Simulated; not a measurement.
# Al₂O₃: crystal structure

Al₂O₃, trigonal, space group R3m (No. 160), with a = 3.016 Å and c = 17.320 Å. This is the relaxed structure, by PBEsol.

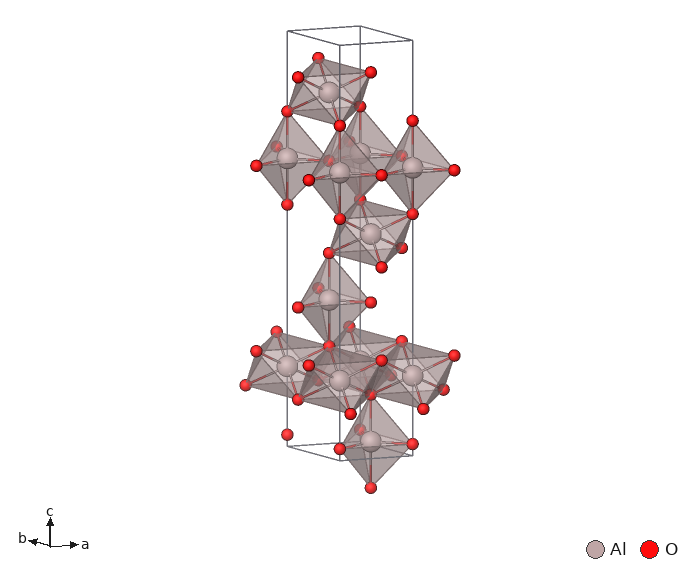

The Al atoms sit inside the shaded polyhedra. The frame is the conventional cell. Atoms beyond the cell are drawn where they complete the neighbours of those inside.

Of the 6 Al atoms in the cell, 3 have six O neighbours, 1.97–1.99 Å away, at the corners of a distorted octahedron. The other 3 have five O neighbours, three at 1.74 Å and two at 1.93–1.96 Å, at the corners of a distorted trigonal bipyramid. Taken together, the bonds run through the whole crystal in three dimensions.

The conventional cell holds 3 formula units in 136.4 Å³, which makes a density of 3.72 g/cm³. This is not the usual form of Al₂O₃, which has the space group R3̄c.

The run (cell relaxation, PBEsol, Al2O3, 5 atoms, k-mesh 9×9×9, cutoff 600 eV) took 10 s on 4 threads of Arm Neoverse V2, shared host.
